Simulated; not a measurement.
# Na interstitial in MgO: how the atoms around it move

A Na interstitial in MgO, a crystal with space group Fm3̄m: neutral, in a supercell of 55 atoms whose total spin moment was set to 1 μB. The atoms were relaxed with r²SCAN.

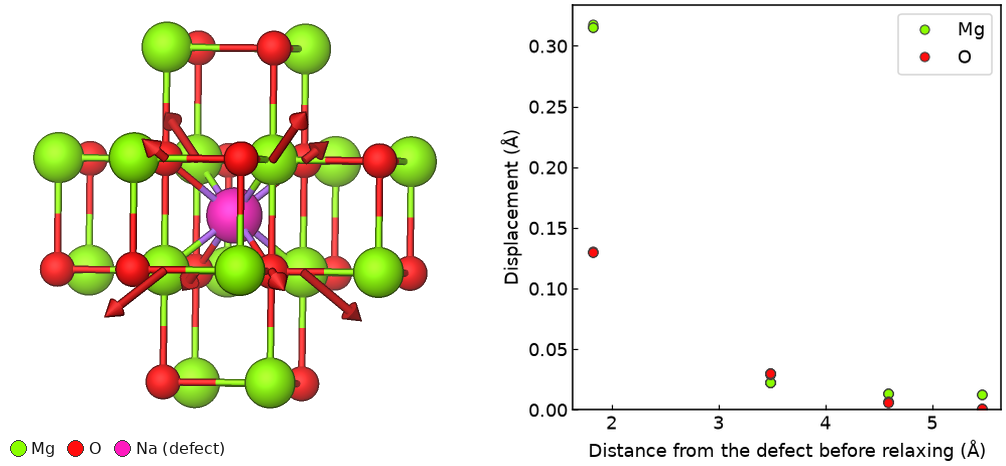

Left: the surroundings of the defect before relaxing, with arrows 5 times as long as the displacements. Right: how far each other atom moves.

The nearest neighbours of the Na atom are four O and four Mg. Their distance from it grows from 1.82 to 2.04 Å on average. They don't all do so alike: afterwards they lie between 1.95 and 2.14 Å away. The largest displacement of another atom is 0.32 Å; beyond 4.5 Å, half the shortest distance between a defect and its periodic image, no atom moves by more than 0.02 Å.

Measured cost: 3.3 min on 4 threads of Intel Xeon Platinum 8259CL at 2.50GHz (Skylake/Cascade Lake), shared host (relaxation of atoms, r2SCAN, spin-polarised, NaMg27O27, 55 atoms, k-mesh 1×1×1, cutoff 500 eV).
